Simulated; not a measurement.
# A breaking trace: 2-atom Au bridge, between Au (111) faces with pyramids, part 2 of 9

When does the contact break, and what does it conduct before?

The experiment to be reproduced. Chains of single gold atoms pulled in an STM with a force sensor at low temperature conduct close to 1 G0 and break at 1.5 ± 0.3 nN (Rubio-Bollinger et al., Phys. Rev. Lett. (2001), arXiv:cond-mat/0105277).

DFT PBE, plane waves, PAW; relaxation of a junction, electrodes held but for their tips (the session's first sound run).

So far. Step 2 (Relaxing the junction, displacement 0 Å): The largest force component on a free atom ends at 0.008 eV/Å, under the limit of 0.05. The apex atoms end 8.18 Å apart, and their nearest bridge atoms lie at 2.71 Å (Au–Au) and 2.71 Å (Au–Au).

**3. Transmission, displacement 0 Å**

This step: DFT PBE, plane waves, PAW; transmission of a junction between electrodes.

The cell is now read as a scatterer between two semi-infinite leads, named by two sites one period apart. The scattering states in its self-consistent potential are matched to the leads' states at each energy. A mesh across the current samples the surface zone of the faces.

The input, input.yaml:

```yaml
crystal:
  lattice:
    - [8.8246926292, 0.0, 0.0]
    - [4.4123463146, 7.6424079975, 0.0]
    - [0.0, 0.0, 29.221968648]
  atoms:
    - { symbol: Au, position: [0.722222222, 0.722222222, 2.0e-10] }
    - { symbol: Au, position: [0.722222222, 0.055555556, 2.0e-10] }
    - { symbol: Au, position: [0.722222222, 0.388888889, 2.0e-10] }
    - { symbol: Au, position: [0.055555556, 0.722222222, 2.0e-10] }
    - { symbol: Au, position: [0.055555556, 0.055555556, 2.0e-10] }
    - { symbol: Au, position: [0.055555556, 0.388888889, 2.0e-10] }
    - { symbol: Au, position: [0.388888889, 0.722222222, 2.0e-10] }
    - { symbol: Au, position: [0.388888889, 0.055555556, 2.0e-10] }
    - { symbol: Au, position: [0.388888889, 0.388888889, 2.0e-10] }
    - { symbol: Au, position: [0.833333333, 0.833333333, 0.0821908052] }
    - { symbol: Au, position: [0.833333333, 0.166666667, 0.0821908052] }
    - { symbol: Au, position: [0.833333333, 0.5, 0.0821908052] }
    - { symbol: Au, position: [0.166666667, 0.833333333, 0.0821908052] }
    - { symbol: Au, position: [0.166666667, 0.166666667, 0.0821908052] }
    - { symbol: Au, position: [0.166666667, 0.5, 0.0821908052] }
    - { symbol: Au, position: [0.5, 0.833333333, 0.0821908052] }
    - { symbol: Au, position: [0.5, 0.166666667, 0.0821908052] }
    - { symbol: Au, position: [0.5, 0.5, 0.0821908052] }
    - { symbol: Au, position: [0.944444444, 0.944444444, 0.1643816097] }
    - { symbol: Au, position: [0.944444444, 0.277777778, 0.1643816097] }
    - { symbol: Au, position: [0.944444444, 0.611111111, 0.1643816097] }
    - { symbol: Au, position: [0.277777778, 0.944444444, 0.1643816097] }
    - { symbol: Au, position: [0.277777778, 0.277777778, 0.1643816097] }
    - { symbol: Au, position: [0.277777778, 0.611111111, 0.1643816097] }
    - { symbol: Au, position: [0.611111111, 0.944444444, 0.1643816097] }
    - { symbol: Au, position: [0.611111111, 0.277777778, 0.1643816097] }
    - { symbol: Au, position: [0.611111111, 0.611111111, 0.1643816097] }
    - { symbol: Au, position: [0.3906310326, 0.3905943683, 0.2418424173] }
    - { symbol: Au, position: [0.7186114646, 0.3906850188, 0.2418910534] }
    - { symbol: Au, position: [0.3906400574, 0.7187325135, 0.2418633215] }
    - { symbol: Au, position: [0.5003058654, 0.5000915495, 0.3189786626] }
    - { symbol: Au, position: [0.5107756561, 0.4992690796, 0.411761137] }
    - { symbol: Au, position: [0.4892243439, 0.5007309204, 0.5060480583] }
    - { symbol: Au, position: [0.4996941346, 0.4999084505, 0.5988305328] }
    - { symbol: Au, position: [0.6093689674, 0.6094056317, 0.675966778] }
    - { symbol: Au, position: [0.2813885354, 0.6093149812, 0.6759181419] }
    - { symbol: Au, position: [0.6093599426, 0.2812674865, 0.6759458739] }
    - { symbol: Au, position: [0.388888889, 0.388888889, 0.7534275857] }
    - { symbol: Au, position: [0.388888889, 0.722222222, 0.7534275857] }
    - { symbol: Au, position: [0.388888889, 0.055555556, 0.7534275857] }
    - { symbol: Au, position: [0.722222222, 0.388888889, 0.7534275857] }
    - { symbol: Au, position: [0.722222222, 0.722222222, 0.7534275857] }
    - { symbol: Au, position: [0.722222222, 0.055555556, 0.7534275857] }
    - { symbol: Au, position: [0.055555556, 0.388888889, 0.7534275857] }
    - { symbol: Au, position: [0.055555556, 0.722222222, 0.7534275857] }
    - { symbol: Au, position: [0.055555556, 0.055555556, 0.7534275857] }
    - { symbol: Au, position: [0.5, 0.5, 0.8356183902] }
    - { symbol: Au, position: [0.5, 0.833333333, 0.8356183902] }
    - { symbol: Au, position: [0.5, 0.166666667, 0.8356183902] }
    - { symbol: Au, position: [0.833333333, 0.5, 0.8356183902] }
    - { symbol: Au, position: [0.833333333, 0.833333333, 0.8356183902] }
    - { symbol: Au, position: [0.833333333, 0.166666667, 0.8356183902] }
    - { symbol: Au, position: [0.166666667, 0.5, 0.8356183902] }
    - { symbol: Au, position: [0.166666667, 0.833333333, 0.8356183902] }
    - { symbol: Au, position: [0.166666667, 0.166666667, 0.8356183902] }
    - { symbol: Au, position: [0.611111111, 0.611111111, 0.9178091952] }
    - { symbol: Au, position: [0.611111111, 0.944444444, 0.9178091952] }
    - { symbol: Au, position: [0.611111111, 0.277777778, 0.9178091952] }
    - { symbol: Au, position: [0.944444444, 0.611111111, 0.9178091952] }
    - { symbol: Au, position: [0.944444444, 0.944444444, 0.9178091952] }
    - { symbol: Au, position: [0.944444444, 0.277777778, 0.9178091952] }
    - { symbol: Au, position: [0.277777778, 0.611111111, 0.9178091952] }
    - { symbol: Au, position: [0.277777778, 0.944444444, 0.9178091952] }
    - { symbol: Au, position: [0.277777778, 0.277777778, 0.9178091952] }
kpoints:
  mp_grid: { grid: [4, 4, 1] }
scf:
  occupations: { method: fermi_dirac, width: 0.1 }
hamiltonian:
  xc: pbe
output:
  transmission:
    leads: [[55, 0]]
    e_range: [-0.42, 0.42]
    de: 0.035
    kmesh: [4, 4]
  write_potential: true
  write_density: true
  volumetric_format: npy
```

Started as:

```console
$ dft run input.yaml --threads 16 --pin off --max-ram 61440MiB --backend cuda --events-out ev --progress --plain --runs-dir out --max-vram 78GiB
```

Numbers of over 12 decimals in the logs are rounded to 6 here.

What it wrote:

```text
[...]
Crystal: 64 atoms, lattice volume = 1970.785 Å³
Basis set: ecut = 420 eV, 38479 PW (Γ)
Bands: 730, of which v1, the nominal top of the filled ones, is band 608 counted from 1 (607 counted from 0)
Symmetry: 2 space group operations
[...]
k-points: 10 of 16
[...]
SCF iter   1: F=—  HF=-841545.622147 eV  |F-HF|=—  |Δ(HF+E_count)|=         —  Δρ=4.64e-3  dr2=1.77e1  ethr=1.77e-3  ⟨swp⟩=6.0  Hψ=27685  notcnv=0  defer=592
[...]
SCF iter   9: F=-841545.016989 eV  HF=-841545.016989 eV  |F-HF|=6.75e-9  |Δ(HF+E_count)|=   3.40e-8  Δρ=1.06e-6  dr2=2.86e-8  ethr=8.22e-12  ⟨swp⟩=15.5  Hψ=33397  notcnv=0
SCF 1 converged in 9 iterations: F = -841545.016989 eV  dr2 = 2.86e-8
[...]
transmission: 55 of 440 steps passed
transmission: 91 of 440 steps passed
[...]
transmission: 440 of 440 steps passed
[...]
SCF converged after 9 iterations
[...]
--- Transmission ---
  basis      : 595 plane waves across, 44 finite elements along
  points     : 10, standing for a mesh of 4 x 4
  on the GPU : 10 of these points
  filling    : by the input's occupations and mesh, since the crystals that have channels conduct as metals do. If one of these is a semiconductor, that mesh has misplaced its level
  energies   : 25 from -0.420000 to 0.420000 eV about the Fermi level, 0.035000 eV apart; the leads are filled to 0.000000 eV, and channels, transmission and decay are at 0.000000 eV
  crystal 0  : Au9, at the sites [55, 0], period 2.4018 Å, over 14.41 Å; its Hamiltonian steps by up to 40.8 meV: too much for a lead, lay more layers or, if its atoms are ordered, name the step of that order
    offset         : up to 0.0000 Å between an atom of the period and one for which it stands
    filled         : 7.9 meV over the level at which it is neutral
    channels       : 7.562500e0 a spin
    conductance    : 8.8154e14 S/m² at 300 K; may be off by some 0.0 % by where its bands' edges are placed, 11.6 % from the k-mesh, 0.0 % from the distance to neutral
  junction   : crystal 0 to crystal 0, -0.50 to 26.32 Å
    transmission   : 9.269089e-1 a spin
    conductance    : 1.0585e14 S/m² at 300 K (9.1625e13 on every other point, 1.0543e14 on every other energy)
    error estimate : 0.4 % from the energy spacing and 1.4 % from band edges of the leads and from resonances (wavevectors taken as independent; lower de), 26.6 % from the k-mesh, 6.3 % from the steps of its leads' Hamiltonians or their offsets (lay more layers), 0.1 % from the distance to neutral
    resistance     : 8.3135e-3 Ω µm² beyond half of each lead's own
```

It took 2.3 min on 1 × NVIDIA GB200 with 16 threads of Arm Neoverse V2, shared host; peak memory 9.3 GiB; 16 min of CPU time.

This step gave:

| Item | Value |
| --- | --- |
| energy at zero smearing | -841544.6281 eV |
| transmission at the energy nearest the Fermi level, one spin | 0.9269 |
| step of the lead's Hamiltonian | 40.8 meV |
| conductance of the junction | 0.9214 G₀ |
| conductance of the bulk lead, a 3×3 cell, mean over the mesh | 7.673 G₀ |
| channels of the bulk lead, one spin, mean over the mesh | 7.562 |

Transmission, one spin against energy, zero at the Fermi level:

```
energy (eV)  transmission, one spin
     -0.420                   0.887
     -0.350                   0.965
     -0.315                   0.982
     -0.280                   0.976
     -0.210                   0.959
     -0.175                   0.952
     -0.105                   0.938
     -0.035                   0.925
      0.000                   0.927
      0.035                   0.917
      0.105                   0.914
      0.175                   0.916
      0.210                   0.848
      0.280                   0.688
      0.350                   0.699
      0.420                   0.739
```

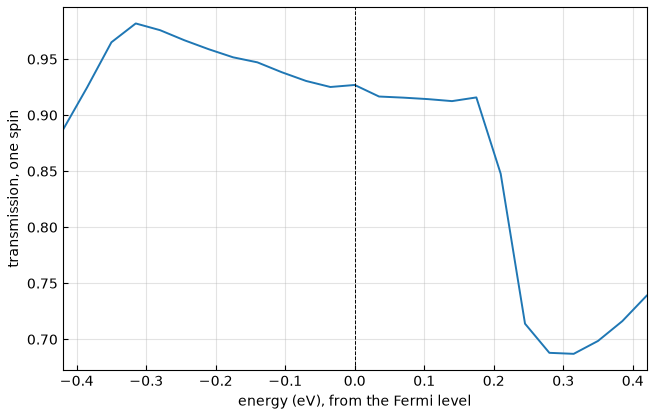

Transmission, one spin against energy.

Open channels of the lead, one spin against energy, zero at the Fermi level:

```
energy (eV)  open channels of the lead, one spin
     -0.420                                 6.56
     -0.385                                 6.56
     -0.315                                 7.31
     -0.280                                 7.69
     -0.210                                 7.69
     -0.175                                 7.69
     -0.140                                 7.69
     -0.070                                 7.69
     -0.035                                 7.69
      0.000                                 7.56
      0.035                                 7.69
      0.070                                 7.44
      0.140                                 7.69
      0.175                                 7.69
      0.210                                 7.31
      0.280                                 7.31
      0.315                                 7.31
      0.385                                 7.31
      0.420                                 7.31
```

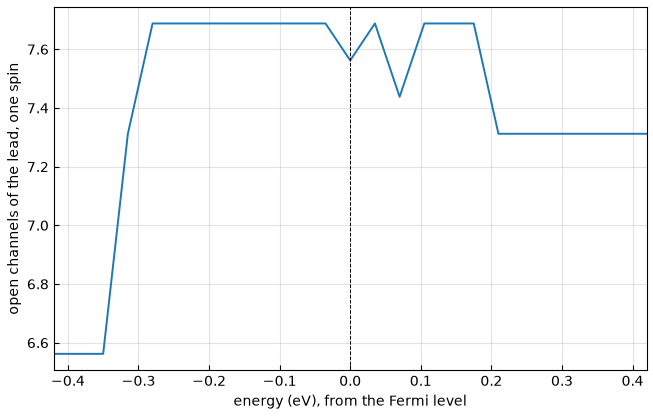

Open channels of the lead, one spin against energy.

The planar mean of the electrostatic potential energy, less the Fermi level oscillates, so the rows of the table below give means over windows of 2 Å about each position, cut where the curve ends. Its maxima inside the range that stand out by 2 % of the span (Å: eV): 1.2: 0.889, 3.7: 0.909, 6.1: 2.22, 8.3: 4.21, 10.8: 5.46, 13.3: 5.69, 16.1: 5.46, 18.4: 4.22, 20.7: 2.23, 23.2: 0.941, 25.7: 0.724, 27.9: 0.639. Its minima: 2.5: -16.1, 4.7: -15.7, 7.0: -1.80, 9.2: 3.10, 12.0: 3.67, 14.9: 3.69, 17.5: 3.10, 19.9: -1.73, 22.1: -16.1, 24.4: -16.2, 26.9: -16.1.

Table of planar mean of the electrostatic potential energy, less the Fermi level by z; means over each step:

```
z (Å)  planar mean of the electrostatic potential energy, less the Fermi level (eV)
    0                                                                         -9.38
    2                                                                         -8.63
    4                                                                         -6.97
    6                                                                         -2.80
    8                                                                          1.93
   10                                                                          4.30
   12                                                                          4.38
   14                                                                          4.81
   16                                                                          4.81
   18                                                                          3.49
   20                                                                      -0.00307
   22                                                                         -9.18
   24                                                                         -8.63
   26                                                                         -6.93
   28                                                                         -6.32
```

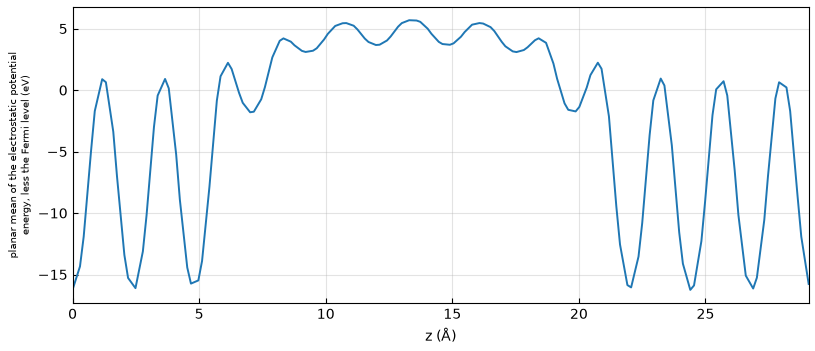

Planar mean of the electrostatic potential energy, less the Fermi level, plotted against z.

By hand: the program gives 1.0585 × 10^14 S/m² over the cell's cross-section of 67.44 Å² = 6.744 × 10^-19 m², so one cell conducts 7.139 × 10^-5 S. Divided by G0 = 2e²/h = 7.748 × 10^-5 S this is 0.921 G0, a resistance of 14.0 kΩ.

The conductance is 0.921 G₀. The lead's Hamiltonian steps by 40.8 meV, which the program calls too much for a lead. The largest term of the program's error estimate is 27 %, from the k-mesh.

**4. Relaxation of the scattering region, displacement 0.3 Å**

This step: DFT PBE, plane waves, PAW; relaxation of a junction, electrodes held but for their tips.

The electrodes are moved to a displacement of 0.3 Å, starting from the last relaxed geometry, with the added length put in thirds behind each tip atom and into one gap between the tips; the free atoms then relax.

The cell differs from the one that the last finished run ended in (c 29.222 → 29.522 Å).

The input, input.yaml:

```yaml
crystal:
  lattice:
    - [8.8246926292, 0.0, 0.0]
    - [4.4123463146, 7.6424079975, 0.0]
    - [0.0, 0.0, 29.521968648]
  atoms:
    - { symbol: Au, position: [0.722222222, 0.722222222, 0.0] }
    - { symbol: Au, position: [0.722222222, 0.055555556, 0.0] }
    - { symbol: Au, position: [0.722222222, 0.388888889, 0.0] }
    - { symbol: Au, position: [0.055555556, 0.722222222, 0.0] }
    - { symbol: Au, position: [0.055555556, 0.055555556, 0.0] }
    - { symbol: Au, position: [0.055555556, 0.388888889, 0.0] }
    - { symbol: Au, position: [0.388888889, 0.722222222, 0.0] }
    - { symbol: Au, position: [0.388888889, 0.055555556, 0.0] }
    - { symbol: Au, position: [0.388888889, 0.388888889, 0.0] }
    - { symbol: Au, position: [0.833333333, 0.833333333, 0.081355588] }
    - { symbol: Au, position: [0.833333333, 0.166666667, 0.081355588] }
    - { symbol: Au, position: [0.833333333, 0.5, 0.081355588] }
    - { symbol: Au, position: [0.166666667, 0.833333333, 0.081355588] }
    - { symbol: Au, position: [0.166666667, 0.166666667, 0.081355588] }
    - { symbol: Au, position: [0.166666667, 0.5, 0.081355588] }
    - { symbol: Au, position: [0.5, 0.833333333, 0.081355588] }
    - { symbol: Au, position: [0.5, 0.166666667, 0.081355588] }
    - { symbol: Au, position: [0.5, 0.5, 0.081355588] }
    - { symbol: Au, position: [0.944444444, 0.944444444, 0.162711176] }
    - { symbol: Au, position: [0.944444444, 0.277777778, 0.162711176] }
    - { symbol: Au, position: [0.944444444, 0.611111111, 0.162711176] }
    - { symbol: Au, position: [0.277777778, 0.944444444, 0.162711176] }
    - { symbol: Au, position: [0.277777778, 0.277777778, 0.162711176] }
    - { symbol: Au, position: [0.277777778, 0.611111111, 0.162711176] }
    - { symbol: Au, position: [0.611111111, 0.944444444, 0.162711176] }
    - { symbol: Au, position: [0.611111111, 0.277777778, 0.162711176] }
    - { symbol: Au, position: [0.611111111, 0.611111111, 0.162711176] }
    - { symbol: Au, position: [0.390631033, 0.390594368, 0.239384833] }
    - { symbol: Au, position: [0.718611465, 0.390685019, 0.239432975] }
    - { symbol: Au, position: [0.390640057, 0.718732513, 0.239405525] }
    - { symbol: Au, position: [0.500305865, 0.500091549, 0.319124534] }
    - { symbol: Au, position: [0.510775656, 0.49926908, 0.41096416] }
    - { symbol: Au, position: [0.489224344, 0.50073092, 0.507680252] }
    - { symbol: Au, position: [0.499694135, 0.499908451, 0.599519878] }
    - { symbol: Au, position: [0.609368967, 0.609405632, 0.679259579] }
    - { symbol: Au, position: [0.281388535, 0.609314981, 0.679211437] }
    - { symbol: Au, position: [0.609359943, 0.281267487, 0.679238887] }
    - { symbol: Au, position: [0.388888889, 0.388888889, 0.755933236] }
    - { symbol: Au, position: [0.388888889, 0.722222222, 0.755933236] }
    - { symbol: Au, position: [0.388888889, 0.055555556, 0.755933236] }
    - { symbol: Au, position: [0.722222222, 0.388888889, 0.755933236] }
    - { symbol: Au, position: [0.722222222, 0.722222222, 0.755933236] }
    - { symbol: Au, position: [0.722222222, 0.055555556, 0.755933236] }
    - { symbol: Au, position: [0.055555556, 0.388888889, 0.755933236] }
    - { symbol: Au, position: [0.055555556, 0.722222222, 0.755933236] }
    - { symbol: Au, position: [0.055555556, 0.055555556, 0.755933236] }
    - { symbol: Au, position: [0.5, 0.5, 0.837288824] }
    - { symbol: Au, position: [0.5, 0.833333333, 0.837288824] }
    - { symbol: Au, position: [0.5, 0.166666667, 0.837288824] }
    - { symbol: Au, position: [0.833333333, 0.5, 0.837288824] }
    - { symbol: Au, position: [0.833333333, 0.833333333, 0.837288824] }
    - { symbol: Au, position: [0.833333333, 0.166666667, 0.837288824] }
    - { symbol: Au, position: [0.166666667, 0.5, 0.837288824] }
    - { symbol: Au, position: [0.166666667, 0.833333333, 0.837288824] }
    - { symbol: Au, position: [0.166666667, 0.166666667, 0.837288824] }
    - { symbol: Au, position: [0.611111111, 0.611111111, 0.918644412] }
    - { symbol: Au, position: [0.611111111, 0.944444444, 0.918644412] }
    - { symbol: Au, position: [0.611111111, 0.277777778, 0.918644412] }
    - { symbol: Au, position: [0.944444444, 0.611111111, 0.918644412] }
    - { symbol: Au, position: [0.944444444, 0.944444444, 0.918644412] }
    - { symbol: Au, position: [0.944444444, 0.277777778, 0.918644412] }
    - { symbol: Au, position: [0.277777778, 0.611111111, 0.918644412] }
    - { symbol: Au, position: [0.277777778, 0.944444444, 0.918644412] }
    - { symbol: Au, position: [0.277777778, 0.277777778, 0.918644412] }
kpoints:
  mp_grid: { grid: [2, 2, 1] }
scf:
  occupations: { method: fermi_dirac, width: 0.1 }
hamiltonian:
  xc: pbe
relax:
  constraints:
    - { sites: [0, 1, 2, 3, 4, 5, 6, 7, 8, 9, 10, 11, 12, 13, 14, 15, 16, 17, 18, 19, 20, 21, 22, 23, 24, 25, 26, 37, 38, 39, 40, 41, 42, 43, 44, 45, 46, 47, 48, 49, 50, 51, 52, 53, 54, 55, 56, 57, 58, 59, 60, 61, 62, 63] }
  f_tol: 0.05
  max_steps: 45
```

What it wrote:

```text
[...]
Crystal: 64 atoms, lattice volume = 1991.018 Å³
Basis set: ecut = 420 eV, 38973 PW (Γ), exchange–correlation on 120×120×400 points (8 copies of the dense FFT grid, shifted against one another)
Bands: 730, of which v1, the nominal top of the filled ones, is band 608 counted from 1 (607 counted from 0)
Symmetry: 2 space group operations
[...]
k-points: 4
[...]
- { symbol: Au, position: [0.055556, 0.055555556, 0.0] }
    - { symbol: Au, position: [0.055556, 0.388889, 0.0] }
    - { symbol: Au, position: [0.388889, 0.722222, 0.0] }
    - { symbol: Au, position: [0.388888889, 0.055555556, 0.0] }
    - { symbol: Au, position: [0.388888889, 0.388889, 0.0] }
    - { symbol: Au, position: [0.833333, 0.833333, 0.081356] }
[...]
- { symbol: Au, position: [0.944444, 0.277778, 0.918644] }
    - { symbol: Au, position: [0.277777778, 0.611111, 0.918644] }
    - { symbol: Au, position: [0.277778, 0.944444, 0.918644] }
    - { symbol: Au, position: [0.277777778, 0.277778, 0.918644] }
[key lines of the parts left out:]
SCF converged after 6 iterations
```

Elapsed: 6.7 s, on 1 × NVIDIA GB200 with 16 threads; peak memory 1.7 GiB; 19 s of CPU time.

Step by step:

```
step  energy less that of the first step (eV)  largest force component (eV/Å)
   1                                   0.0000                          0.4230
   2                                  -0.0272                          0.0843
   3                                  -0.0320                          0.0415
   4                                  -0.0328                          0.0280
```

The run keeps the 2 symmetry operations that it works with, so distortions that break them were not tested.

The atoms that moved most (Å):

```
atom      dx      dy      dz  length
Au33   0.072  -0.004   0.003   0.073
Au32  -0.072   0.004  -0.003   0.073
Au31  -0.002  -0.001  -0.051   0.051
Au34   0.002   0.001   0.051   0.051
Au35  -0.007  -0.004  -0.012   0.014
Au28   0.007   0.004   0.012   0.014
Au30   0.000  -0.009   0.011   0.014
Au37   0.000   0.009  -0.011   0.014
```

By hand: the energy changes by +0.2717 eV over 0.30 Å, a mean force of 0.906 eV/Å × 1.602 = 1.45 nN, on the relaxations' thin mesh.

The largest force component on a free atom ends at 0.028 eV/Å, under the limit of 0.05. The apex atoms end 8.38 Å apart, and their nearest bridge atoms lie at 2.76 Å (Au–Au) and 2.76 Å (Au–Au).

(Continued in part 3 of 9.)

[Logs are printed without paths, hosts, clocks, repeated set-up lines and the standing remarks that a program may print on its own settings, such as how far it seeks lower states.]

[Hosts, paths, dates, database ids (printed as entryN), source tags and the programs' standing remarks are cut or masked in the printed files.]
